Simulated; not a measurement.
# WS2N2O2: field-gradient calculation (part 1 of 2)

System: WS2N2O2 (14 atoms in the cell).
Method: DFT, PBE, plane-wave PAW, default files, with spin-orbit coupling.

The structure derives from a Materials Project entry. It belongs to a series of runs on one base structure; here: spin-orbit coupling. Figures and captions count atoms from 1; the log counts them from 0 in places.

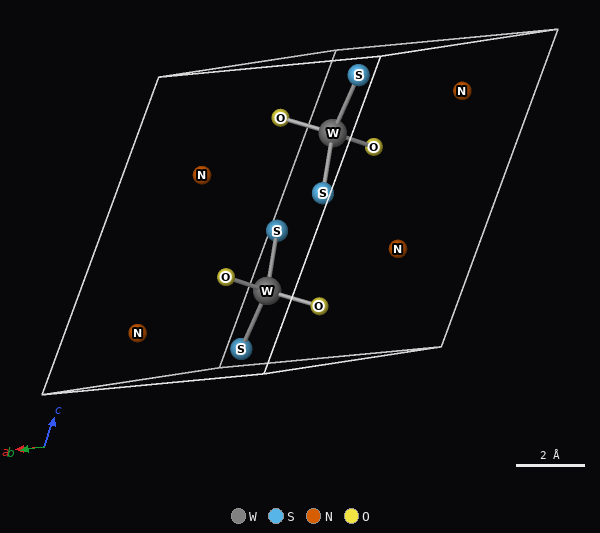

**Figure 1.** The input geometry (ball-and-stick view of the cell of the calculation, seen at an oblique angle).

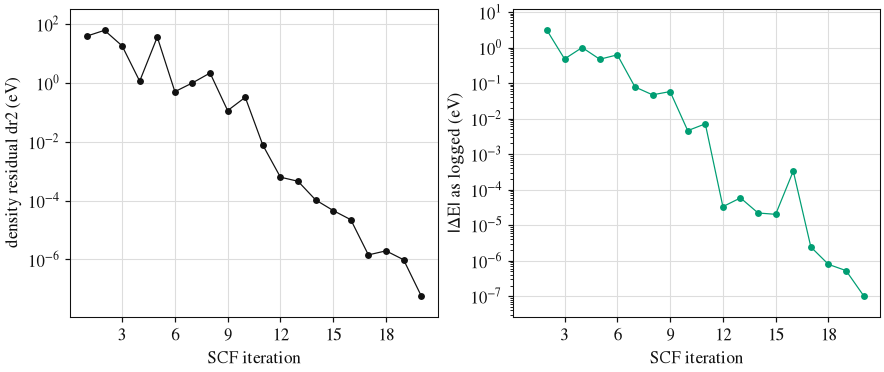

**Figure 2.** Convergence of the self-consistent field: density residual dr2 and size of the energy change against the SCF iteration. The residual falls unevenly and jumps up by a factor of two or more 3 times on the way down.

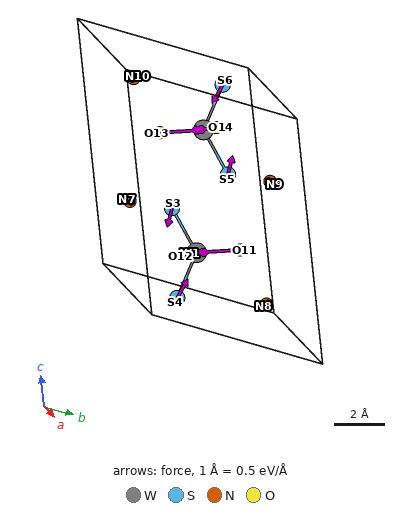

**Figure 3.** Forces on the atoms as pink arrows (ball-and-stick view of the cell of the calculation, seen slightly off an axis; atoms are numbered from 1 in the order of the input). The largest act on all 4 O atoms (0.93 eV/Å); all 4 S atoms (0.46 eV/Å); W1, W2 (0.40 eV/Å). The geometry is not a stationary point of this energy.

These pictures come from the run below.

**Input file**
```yaml
crystal:
  lattice:
    - [5.994303, -3.954154, 0.0]
    - [5.994303, 3.954154, 0.0]
    - [-4.522071, 0.0, 8.874018]
  atoms:
    - { symbol: W, position: [0.58117, 0.41883, 0.25] }
    - { symbol: W, position: [0.41883, 0.58117, 0.75] }
    - { symbol: S, position: [0.770175, 0.249802, 0.437467] }
    - { symbol: S, position: [0.750198, 0.229825, 0.062533] }
    - { symbol: S, position: [0.229825, 0.750198, 0.562533] }
    - { symbol: S, position: [0.249802, 0.770175, 0.937467] }
    - { symbol: "N", position: [0.266958, 0.131955, 0.337139] }
    - { symbol: "N", position: [0.868045, 0.733042, 0.162861] }
    - { symbol: "N", position: [0.733042, 0.868045, 0.662861] }
    - { symbol: "N", position: [0.131955, 0.266958, 0.837139] }
    - { symbol: O, position: [0.592008, 0.680634, 0.316452] }
    - { symbol: O, position: [0.319366, 0.407992, 0.183548] }
    - { symbol: O, position: [0.407992, 0.319366, 0.683548] }
    - { symbol: O, position: [0.680634, 0.592008, 0.816452] }
kpoints:
  mp_grid: { grid: [5, 5, 4] }
scf:
  occupations: { method: fermi_dirac, width: 0.05 }
hamiltonian:
  xc: pbe
  pseudopotentials: { kind: paw_fr }
output:
  forces: true
  stress: true
  populations: true
  efg:
    quadrupole_moments_barn: { S: -0.0694, "N": 0.02044, O: -0.02558 }
    contact_densities: true
magnetization:
  noncollinear: true
  spin_orbit: true
```

Command:
```bash
dft run input.yaml --threads 1 --pin off --max-ram 3072MiB --backend cpu --events-out ev --progress --plain --runs-dir out
```

**What the program printed**
```
Engine: dft, aarch64-unknown-linux-gnu
Pseudopotentials: kind: paw_fr
Pseudopotential: W, paw_fr, valence charge 14, recommended cutoff 420 eV (normal), W.paw#standard-fr
Pseudopotential: S, paw_fr, valence charge 6, recommended cutoff 420 eV (normal), S.paw#standard-fr
Pseudopotential: N, paw_fr, valence charge 5, recommended cutoff 420 eV (normal), N.paw#standard-fr
Pseudopotential: O, paw_fr, valence charge 6, recommended cutoff 420 eV (normal), O.paw#standard-fr
Functional definition: PBE
  parameter kappa = 0.804
  parameter beta = 0.06672455060314922
  exchange = pbe_x(kappa = kappa, mu = beta*pi^2/3)
  correlation = pbe_c(beta = beta)
non-collinear run that drives no moment, with spin-orbit: no starting moment large enough to seed its density (crystal.atoms[].spin), no starting occupations that ask for one, no magnetisation constraint and no magnetic field, so the semilocal B_xc is pinned to zero
Crystal: 14 atoms, lattice volume = 420.671 Å³
Basis set: ecut = 420 eV, 8201 PW (Γ), exchange–correlation on 96×96×144 points (8 copies of the dense FFT grid, shifted against one another)
Bands: 124, of which v1, the nominal top of the filled ones, is band 96 counted from 1 (95 counted from 0)
Symmetry: 4 space group operations + 4 with time reversal
Magnetic group: BNS 15.86 (UNI 93), of the structure as read, at distance tolerance 7.5e-5 Å
k-points: 33 of 100
Projection manifold: j_resolved (fully-relativistic pseudo-atomic orbitals)
Non-local potential: W, projectors of the file, l = 0: 3, l = 1: 4, l = 2: 4, l = 3: 2
Non-local potential: S, projectors of the file, l = 0: 2, l = 1: 4, l = 2: 4
Non-local potential: N, projectors of the file, l = 0: 2, l = 1: 4, l = 2: 2
Non-local potential: O, projectors of the file, l = 0: 2, l = 1: 4, l = 2: 2
PAW form: soft (Blöchl's): semilocal exchange-correlation on the pseudo side does not see the compensation charge
PAW one-centre angular grid: W, 590 points (default); XC on 64 Gauss nodes
PAW one-centre angular grid: S, 110 points (default); XC on 64 Gauss nodes
PAW one-centre angular grid: N, 110 points (default); XC on 64 Gauss nodes
PAW one-centre angular grid: O, 110 points (default); XC on 64 Gauss nodes
Initial density: superposition of atomic densities (chi_scale 0.1, normalization cell), built separately for each of the 6 bonded fragments (scf.initial_density.interfragment_charge_transfer: auto; true builds it for the cell as a whole; a typed value also counts as a typed key of the start: scf.initial_density.chi_scale says what that changes, if anything)
Initial wavefunctions: pseudopotential atomic-orbital guess
Functional: x = pbe(κ = 0.804, μ = 0.2195149727645171), c = pbe(β = 0.06672455060314922)
SCF iter   1: F=—  HF=-28202.261787 eV  |F-HF|=—  |Δ(HF+E_count)|=         —  Δρ=6.77e-2  dr2=3.89e1  dr2_m=0.00e0 (ungated)  ethr=3.10e-3  |M|=0.00e0 ∫|m|=0.00e0 μB  |m|>n=0.0e0 m-floor=0.0e0 τ_xc=0.0e0  β_m=0.30  ⟨swp⟩=6.0  Hψ=9392  notcnv=0  defer=12
preconditioner: auto → none  [metal: Δε(μ)=0.002 eV  Ē_g=7.277 eV  σ=0.050 eV  W_gap=0.01  n_scr=78 (ndim 8)  ℏωp=16.2 eV  f_vac=0.157  D(μ)=69.81/eV (n_scr^D=1170)  sad-step TF]
SCF iter   2: F=—  HF=-28199.210933 eV  |F-HF|=—  |Δ(HF+E_count)|=    3.05e0  Δρ=9.03e-2  dr2=6.10e1  dr2_m=0.00e0 (ungated)  ethr=3.10e-3  |M|=0.00e0 ∫|m|=0.00e0 μB  |m|>n=0.0e0 m-floor=0.0e0 τ_xc=0.0e0  β_m=0.19  ⟨swp⟩=3.0  Hψ=4013  notcnv=0  defer=140
preconditioner: auto → Kerker (q_TF=auto, 2.133 Å⁻¹)  [metal: Δε(μ)=0.005 eV  Ē_g=6.755 eV  σ=0.050 eV  W_gap=0.02  n_scr=78 (ndim 8)  ℏωp=16.2 eV  f_vac=0.149  D(μ)=47.55/eV (n_scr^D=652)]
spin=Noncollinear: Kerker preconditioning applied to the charge; magnetization (m_x, m_y, m_z) channels mix plain (no charge-response kernel on spin).
SCF iter   3: F=—  HF=-28198.733554 eV  |F-HF|=—  |Δ(HF+E_count)|=   4.77e-1  Δρ=4.24e-2  dr2=1.81e1  dr2_m=0.00e0 (ungated)  ethr=3.10e-3  |M|=0.00e0 ∫|m|=0.00e0 μB  |m|>n=0.0e0 m-floor=0.0e0 τ_xc=0.0e0  β_m=0.13  ⟨swp⟩=2.0  Hψ=2893  notcnv=0  defer=140
SCF iter   4: F=—  HF=-28197.729584 eV  |F-HF|=—  |Δ(HF+E_count)|=    1.00e0  Δρ=1.83e-2  dr2=1.14e0  dr2_m=0.00e0 (ungated)  ethr=3.10e-3  |M|=0.00e0 ∫|m|=0.00e0 μB  |m|>n=0.0e0 m-floor=0.0e0 τ_xc=0.0e0  β_m=0.26  ⟨swp⟩=1.1  Hψ=2380  notcnv=0  defer=132
SCF iter   5: F=—  HF=-28198.197906 eV  |F-HF|=—  |Δ(HF+E_count)|=   4.68e-1  Δρ=6.42e-2  dr2=3.61e1  dr2_m=0.00e0 (ungated)  ethr=1.19e-3  |M|=0.00e0 ∫|m|=0.00e0 μB  |m|>n=0.0e0 m-floor=0.0e0 τ_xc=0.0e0  β_m=0.14  ⟨swp⟩=3.0  Hψ=3465  notcnv=0  defer=132  recentre
SCF iter   6: F=—  HF=-28197.575698 eV  |F-HF|=—  |Δ(HF+E_count)|=   6.22e-1  Δρ=1.16e-2  dr2=5.01e-1  dr2_m=0.00e0 (ungated)  ethr=1.19e-3  |M|=0.00e0 ∫|m|=0.00e0 μB  |m|>n=0.0e0 m-floor=0.0e0 τ_xc=0.0e0  β_m=0.27  ⟨swp⟩=1.0  Hψ=2376  notcnv=0  defer=132
SCF iter   7: F=—  HF=-28197.497940 eV  |F-HF|=—  |Δ(HF+E_count)|=   7.78e-2  Δρ=1.03e-2  dr2=9.97e-1  dr2_m=0.00e0 (ungated)  ethr=5.22e-4  |M|=0.00e0 ∫|m|=0.00e0 μB  |m|>n=0.0e0 m-floor=0.0e0 τ_xc=0.0e0  β_m=0.35  ⟨swp⟩=2.0  Hψ=3432  notcnv=0  defer=132
SCF iter   8: F=—  HF=-28197.544574 eV  |F-HF|=—  |Δ(HF+E_count)|=   4.66e-2  Δρ=1.49e-2  dr2=2.16e0  dr2_m=0.00e0 (ungated)  ethr=5.22e-4  |M|=0.00e0 ∫|m|=0.00e0 μB  |m|>n=0.0e0 m-floor=0.0e0 τ_xc=0.0e0  β_m=0.68  ⟨swp⟩=1.0  Hψ=1980  notcnv=0  defer=132
SCF iter   9: F=—  HF=-28197.486987 eV  |F-HF|=—  |Δ(HF+E_count)|=   5.76e-2  Δρ=4.08e-3  dr2=1.14e-1  dr2_m=0.00e0 (ungated)  ethr=5.22e-4  |M|=0.00e0 ∫|m|=0.00e0 μB  |m|>n=0.0e0 m-floor=0.0e0 τ_xc=0.0e0  β_m=0.60  ⟨swp⟩=1.0  Hψ=2376  notcnv=0  defer=132
SCF iter  10: F=—  HF=-28197.491563 eV  |F-HF|=—  |Δ(HF+E_count)|=   4.58e-3  Δρ=5.71e-3  dr2=3.23e-1  dr2_m=0.00e0 (ungated)  ethr=1.19e-4  |M|=0.00e0 ∫|m|=0.00e0 μB  |m|>n=0.0e0 m-floor=0.0e0 τ_xc=0.0e0  β_m=0.57  ⟨swp⟩=1.0  Hψ=1980  notcnv=0  defer=132  recentre
SCF iter  11: F=—  HF=-28197.484459 eV  |F-HF|=—  |Δ(HF+E_count)|=   7.10e-3  Δρ=1.29e-3  dr2=7.65e-3  dr2_m=0.00e0 (ungated)  ethr=1.19e-4  |M|=0.00e0 ∫|m|=0.00e0 μB  |m|>n=0.0e0 m-floor=0.0e0 τ_xc=0.0e0  β_m=0.57  ⟨swp⟩=1.0  Hψ=1980  notcnv=0  defer=132
SCF iter  12: F=—  HF=-28197.484492 eV  |F-HF|=—  |Δ(HF+E_count)|=   3.32e-5  Δρ=3.94e-4  dr2=6.22e-4  dr2_m=0.00e0 (ungated)  ethr=7.97e-6  |M|=0.00e0 ∫|m|=0.00e0 μB  |m|>n=0.0e0 m-floor=0.0e0 τ_xc=0.0e0  β_m=0.55  ⟨swp⟩=1.0  Hψ=1980  notcnv=0  defer=132
SCF iter  13: F=—  HF=-28197.484550 eV  |F-HF|=—  |Δ(HF+E_count)|=   5.85e-5  Δρ=3.22e-4  dr2=4.52e-4  dr2_m=0.00e0 (ungated)  ethr=6.48e-7  |M|=0.00e0 ∫|m|=0.00e0 μB  |m|>n=0.0e0 m-floor=0.0e0 τ_xc=0.0e0  β_m=0.48  ⟨swp⟩=1.0  Hψ=1980  notcnv=0  defer=132
SCF iter  14: F=—  HF=-28197.484572 eV  |F-HF|=—  |Δ(HF+E_count)|=   2.20e-5  Δρ=1.23e-4  dr2=1.05e-4  dr2_m=0.00e0 (ungated)  ethr=4.71e-7  |M|=0.00e0 ∫|m|=0.00e0 μB  |m|>n=0.0e0 m-floor=0.0e0 τ_xc=0.0e0  β_m=0.52  ⟨swp⟩=1.0  Hψ=1980  notcnv=0  defer=132
SCF iter  15: F=—  HF=-28197.484592 eV  |F-HF|=—  |Δ(HF+E_count)|=   2.02e-5  Δρ=9.36e-5  dr2=4.57e-5  dr2_m=0.00e0 (ungated)  ethr=1.09e-7  |M|=0.00e0 ∫|m|=0.00e0 μB  |m|>n=0.0e0 m-floor=0.0e0 τ_xc=0.0e0  β_m=0.51  ⟨swp⟩=1.0  Hψ=1980  notcnv=0  defer=132
SCF iter  16: F=—  HF=-28197.484926 eV  |F-HF|=—  |Δ(HF+E_count)|=   3.33e-4  Δρ=5.85e-5  dr2=2.23e-5  dr2_m=0.00e0 (ungated)  ethr=4.76e-8  |M|=0.00e0 ∫|m|=0.00e0 μB  |m|>n=0.0e0 m-floor=0.0e0 τ_xc=0.0e0  β_m=0.49  ⟨swp⟩=1.0  Hψ=1980  notcnv=0  defer=132
SCF iter  17: F=—  HF=-28197.484928 eV  |F-HF|=—  |Δ(HF+E_count)|=   2.43e-6  Δρ=1.90e-5  dr2=1.42e-6  dr2_m=0.00e0 (ungated)  ethr=2.33e-8  |M|=0.00e0 ∫|m|=0.00e0 μB  |m|>n=0.0e0 m-floor=0.0e0 τ_xc=0.0e0  β_m=0.51  ⟨swp⟩=1.0  Hψ=1980  notcnv=0  defer=132
SCF iter  18: F=—  HF=-28197.484929 eV  |F-HF|=—  |Δ(HF+E_count)|=   7.88e-7  Δρ=1.52e-5  dr2=1.95e-6  dr2_m=0.00e0 (ungated)  ethr=1.48e-9  |M|=0.00e0 ∫|m|=0.00e0 μB  |m|>n=0.0e0 m-floor=0.0e0 τ_xc=0.0e0  β_m=0.51  ⟨swp⟩=2.4  Hψ=2906  notcnv=0  defer=132
SCF iter  19: F=—  HF=-28197.484930 eV  |F-HF|=—  |Δ(HF+E_count)|=   5.26e-7  Δρ=1.19e-5  dr2=9.74e-7  dr2_m=0.00e0 (ungated)  ethr=1.48e-9  |M|=0.00e0 ∫|m|=0.00e0 μB  |m|>n=0.0e0 m-floor=0.0e0 τ_xc=0.0e0  β_m=0.45  ⟨swp⟩=2.0  Hψ=2697  notcnv=0  defer=132
SCF iter  20: F=-28197.484930 eV  HF=-28197.484930 eV  |F-HF|=2.30e-8  |Δ(HF+E_count)|=   1.03e-7  Δρ=3.17e-6  dr2=5.80e-8  dr2_m=0.00e0 (ungated)  ethr=1.04e-10  |M|=0.00e0 ∫|m|=0.00e0 μB  |m|>n=0.0e0 m-floor=0.0e0 τ_xc=0.0e0  ⟨swp⟩=10.8  Hψ=8102  notcnv=0
SCF 1 converged in 20 iterations: F = -28197.484930 eV  dr2 = 5.80e-8
  greatest PAW one-centre occupation: 1.000 electrons in one spin orbital (limit 2), on the W atom at site 1 (counted from 0), in its partial waves of l = 0
SCF converged after 20 iterations
Magnetization: |M| = 0.0000 μB,  M = (+0.0000, +0.0000, +0.0000) μB
Absolute magnetization: 0.0000 μB (∫|m|)
  site 0: m = (+0.0000, +0.0000, +0.0000) μB, |m| = 0.0000 μB  (R = 0.73 Å)
  site 1: m = (+0.0000, +0.0000, +0.0000) μB, |m| = 0.0000 μB  (R = 0.73 Å)
  site 2: m = (+0.0000, +0.0000, +0.0000) μB, |m| = 0.0000 μB  (R = 0.95 Å)
  site 3: m = (+0.0000, +0.0000, +0.0000) μB, |m| = 0.0000 μB  (R = 0.95 Å)
  site 4: m = (+0.0000, +0.0000, +0.0000) μB, |m| = 0.0000 μB  (R = 0.95 Å)
  site 5: m = (+0.0000, +0.0000, +0.0000) μB, |m| = 0.0000 μB  (R = 0.95 Å)
  site 6: m = (+0.0000, +0.0000, +0.0000) μB, |m| = 0.0000 μB  (R = 1.28 Å)
  site 7: m = (+0.0000, +0.0000, +0.0000) μB, |m| = 0.0000 μB  (R = 1.28 Å)
  site 8: m = (+0.0000, +0.0000, +0.0000) μB, |m| = 0.0000 μB  (R = 1.28 Å)
  site 9: m = (+0.0000, +0.0000, +0.0000) μB, |m| = 0.0000 μB  (R = 1.28 Å)
  site 10: m = (+0.0000, +0.0000, +0.0000) μB, |m| = 0.0000 μB  (R = 0.73 Å)
  site 11: m = (+0.0000, +0.0000, +0.0000) μB, |m| = 0.0000 μB  (R = 0.73 Å)
  site 12: m = (+0.0000, +0.0000, +0.0000) μB, |m| = 0.0000 μB  (R = 0.73 Å)
  site 13: m = (+0.0000, +0.0000, +0.0000) μB, |m| = 0.0000 μB  (R = 0.73 Å)
Free energy (F): -28197.484930 eV
Harris-Foulkes:  -28197.484930 eV  (|F-HF|=2.30e-8)
Internal energy: -28196.987833 eV  (E = F + TS)
E sigma→0 (E₀):  -28197.236381 eV
Entropy (-TS):   -0.497097 eV (-35.507 meV/atom)
Fermi energy:    -0.937011 eV
```

Run time: the run behind this (14 atoms in its input) took 16 min of wall time on one thread of Arm Neoverse V1, with a peak memory of 2.5 GiB. The host was shared, so the time is rough. The program was a development build.
